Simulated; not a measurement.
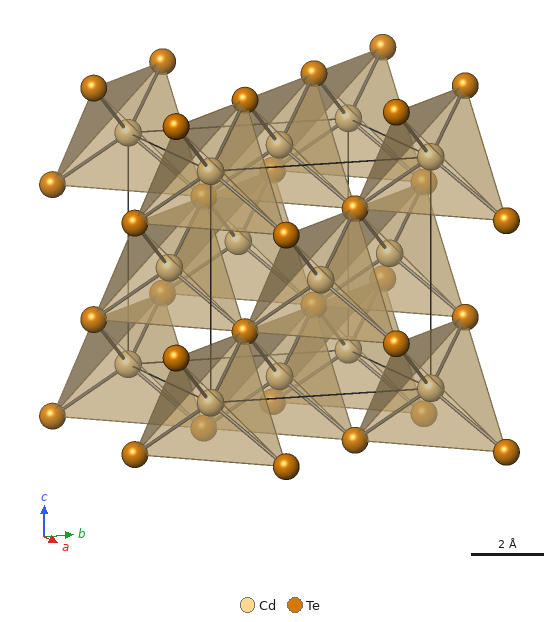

Fig. 1: The input geometry (polyhedral view of the cell 4 times as large as that of the calculation, set on its symmetry axes, seen slightly off an axis; polyhedra are completed across the faces of the cell).

# CdTe: single-point calculation

The run: single-point calculation of CdTe (2 atoms in the cell). Method and program: DFT PBE, scalar-relativistic, plane waves, PAW, no spin polarisation.

The structure derives from a Materials Project entry.

Input
```yaml
crystal:
  lattice:
    - [0.0, 3.2821135562, 3.2821135562]
    - [3.2821135562, 0.0, 3.2821135562]
    - [3.2821135562, 3.2821135562, 0.0]
  atoms:
    - { symbol: Cd, position: [0.0, 0.0, 0.0] }
    - { symbol: Te, position: [0.25, 0.25, 0.25] }
basis:
  ecutwfc: 420
kpoints:
  mp_grid: { grid: [6, 6, 6] }
hamiltonian:
  xc: pbe
scf:
  occupations: { method: gaussian, width: 0.1 }
output:
  forces: true
  stress: true
  eigenvalues: true
```

Hardware: 8 threads of Arm Neoverse V1, 24 GiB of memory available, shared host.

Launch command:
```bash
dft run input.yaml --threads 8 --pin off --max-ram 16384MiB --backend cpu --events-out ev --progress --plain --runs-dir out
```

Log
```
Engine: dft, aarch64-unknown-linux-gnu
Pseudopotentials: kind: paw
Pseudopotential: Cd, paw, valence charge 20, recommended cutoff 420 eV (normal), Cd.paw
Pseudopotential: Te, paw, valence charge 16, recommended cutoff 420 eV (normal), Te.paw
Functional definition: PBE
  parameter kappa = 0.804
  parameter beta = 0.06672455060314922
  exchange = pbe_x(kappa = kappa, mu = beta*pi^2/3)
  correlation = pbe_c(beta = beta)
Crystal: 2 atoms, lattice volume = 70.712 Å³
Basis set: ecut = 420 eV, 1411 PW (Γ), exchange–correlation on 64×64×64 points (8 copies of the dense FFT grid, shifted against one another)
Bands: 22, of which v1, the nominal top of the filled ones, is band 18 counted from 1 (17 counted from 0)
Symmetry: 24 space group operations
Space group: F-43m (ITA 216), of the structure as read, at distance tolerance 4.1e-5 Å
k-points: 16 of 216 (time reversal used)
Non-local potential: Cd, projectors of the file, l = 0: 3, l = 1: 2, l = 2: 2, l = 3: 1
Non-local potential: Te, projectors of the file, l = 0: 2, l = 1: 2, l = 2: 2, l = 3: 2
PAW form: soft (Blöchl's): semilocal exchange-correlation on the pseudo side does not see the compensation charge
PAW one-centre angular grid: Cd, 590 points (default); XC on 64 Gauss nodes
PAW one-centre angular grid: Te, 590 points (default); XC on 64 Gauss nodes
Initial density: superposition of atomic densities (neutral atoms: chi_scale 0, normalization atom), corrected by the library's trained network
Initial wavefunctions: pseudopotential atomic-orbital guess
Functional: x = pbe(κ = 0.804, μ = 0.2195149727645171), c = pbe(β = 0.06672455060314922)
SCF iter   1: F=—  HF=-15235.329274 eV  |F-HF|=—  |Δ(HF+E_count)|=         —  Δρ=1.35e-3  dr2=3.29e-3  ethr=1.77e-3  ⟨swp⟩=5.8  Hψ=1620  notcnv=0
preconditioner: auto → none  [insulator: Δε(μ)=0.634 eV  Ē_g=11.261 eV  σ=0.100 eV  W_gap=1.00  n_scr=14 (ndim 8)  ℏωp=18.7 eV  f_vac=0.200  D(μ)=0.00/eV (n_scr^D=0)  ε∞_Penn≈3.8]
SCF iter   2: F=—  HF=-15235.328608 eV  |F-HF|=—  |Δ(HF+E_count)|=   6.66e-4  Δρ=5.06e-4  dr2=1.87e-4  ethr=9.13e-6  ⟨swp⟩=2.1  Hψ=625  notcnv=0
SCF iter   3: F=—  HF=-15235.328668 eV  |F-HF|=—  |Δ(HF+E_count)|=   6.02e-5  Δρ=1.88e-4  dr2=2.64e-5  ethr=5.20e-7  ⟨swp⟩=3.0  Hψ=640  notcnv=0
SCF iter   4: F=—  HF=-15235.328696 eV  |F-HF|=—  |Δ(HF+E_count)|=   2.81e-5  Δρ=8.03e-5  dr2=6.81e-6  ethr=7.32e-8  ⟨swp⟩=2.2  Hψ=530  notcnv=0
SCF iter   5: F=—  HF=-15235.328709 eV  |F-HF|=—  |Δ(HF+E_count)|=   1.30e-5  Δρ=2.26e-5  dr2=4.40e-7  ethr=1.89e-8  ⟨swp⟩=2.0  Hψ=496  notcnv=0
SCF iter   6: F=-15235.328711 eV  HF=-15235.328711 eV  |F-HF|=3.41e-8  |Δ(HF+E_count)|=   1.76e-6  Δρ=2.89e-6  dr2=7.30e-9  ethr=2.78e-10  ⟨swp⟩=7.1  Hψ=1646  notcnv=0
SCF 1 converged in 6 iterations: F = -15235.328711 eV  dr2 = 7.30e-9
  greatest PAW one-centre occupation: 1.000 electrons in one spin orbital (limit 2), on the Cd atom at site 0 (counted from 0), in its partial waves of l = 0
SCF converged after 6 iterations
Free energy (F): -15235.328711 eV
Harris-Foulkes:  -15235.328711 eV  (|F-HF|=3.41e-8)
Internal energy: -15235.328711 eV  (E = F + TS)
E sigma→0 (E₀):  -15235.328711 eV
Entropy (-TS):   -0.000000 eV (-0.000 meV/atom)
Fermi energy:    7.269196 eV
--- Per-component energies (eV) ---
  E_band       = -805.323668
  E_kinetic    = 685.027156
  E_local      = -5502.656312  (includes V_loc(G=0)·N_el)
  E_nonlocal   = -276.744118
  E_hartree    = 2767.597515
  E_xc         = -300.735899
  E_vxc        = -325.370854  (∫ρ·V_xc dr)
  E_paw        = -8745.988682  (= ΣΔE_a)
  E_vpaw       = -920.777002  (= ΣTr[D̂ρ^β])
  E_aug_tail   = -0.000169  (compensation charges beyond the density's cutoff)
  E_ewald      = -3861.828201
  E_smearing   = -0.000000  (= −TS)
  E_closure    = 0.000000  (closes the sum)
  Σ components = -15235.328711   (vs F -15235.328711, Δ=0.00e0)
--- Forces (eV/Å), atoms counted from 1 ---
  atom   1  Cd     0.00000000    -0.00000000    -0.00000000
  atom   2  Te    -0.00000000     0.00000000     0.00000000
  max |Σ_I F_I| component: 1.06e-16 eV/Å
--- Stress (GPa, compression-positive) ---
        0.931002      -0.000000      -0.000000
        0.000000       0.931002       0.000000
       -0.000000       0.000000       0.931002
  P = ⅓ Tr σ = 0.9310 GPa (9.310 kbar)
--- Band table (eV; the first three rows and the last of 16) ---
  k-point 0: bands = ["-95.0981", "-56.1605", "-56.1605", "-56.1605", "-29.0013", "-29.0013", "-29.0013", "-28.9946", "-28.9946", "-4.0276", "-1.2240", "-1.2240", "-1.2240", "-0.9906", "-0.9906", "6.9332", "6.9332", "6.9332", "7.5892", "11.5726", "11.5726", "11.5726"]
  k-point 1: bands = ["-95.0981", "-56.1605", "-56.1605", "-56.1605", "-29.0013", "-29.0012", "-29.0012", "-28.9945", "-28.9945", "-3.9364", "-1.2073", "-1.2073", "-1.1443", "-0.9915", "-0.9915", "5.2478", "6.7234", "6.7234", "8.6979", "11.6460", "11.8937", "11.8937"]
  k-point 2: bands = ["-95.0981", "-56.1605", "-56.1605", "-56.1605", "-29.0013", "-29.0011", "-29.0011", "-28.9945", "-28.9945", "-3.7547", "-1.1784", "-1.1784", "-0.9879", "-0.9879", "-0.8870", "3.5078", "6.3692", "6.3692", "8.8164", "12.1780", "12.1780", "13.0850"]
  k-point 15: bands = ["-95.0981", "-56.1605", "-56.1605", "-56.1605", "-29.0015", "-29.0010", "-29.0008", "-28.9946", "-28.9943", "-3.5566", "-1.1059", "-1.1048", "-1.0319", "-0.9788", "-0.4890", "2.9002", "4.8681", "4.9674", "10.5775", "10.7643", "13.5471", "13.8688"]
```

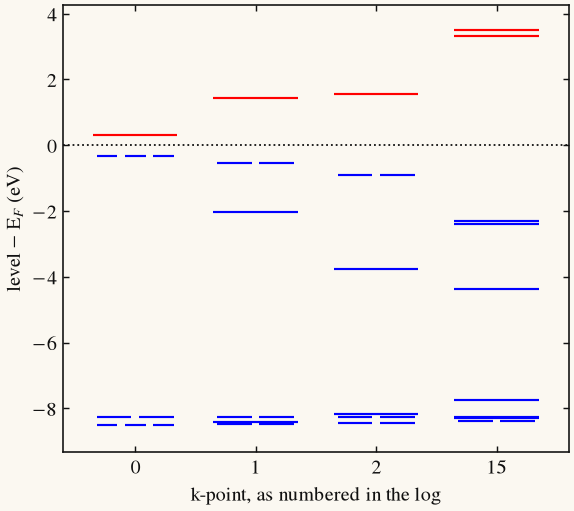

Fig. 2: Kohn–Sham levels near the Fermi level (dotted) at the few k-points that the log prints; levels within 0.02 eV of each other stand side by side. Among these points the highest filled and lowest empty levels are 0.66 eV apart, which is the gap on the mesh.

Key numbers

```tsv
quantity	value
outcome	converged
space group (tolerance 0.01 Å)	F-43m (216)
electrons treated	36
free energy	−15235.3287 eV
Fermi energy	7.269 eV
gap on the k-point mesh	0.66 eV
pressure	0.93 GPa
largest force (length of the vector)	under 0.001 eV/Å
wall time	0.55 s (CPU time 2.8 s)
peak memory	0.4 GiB
```
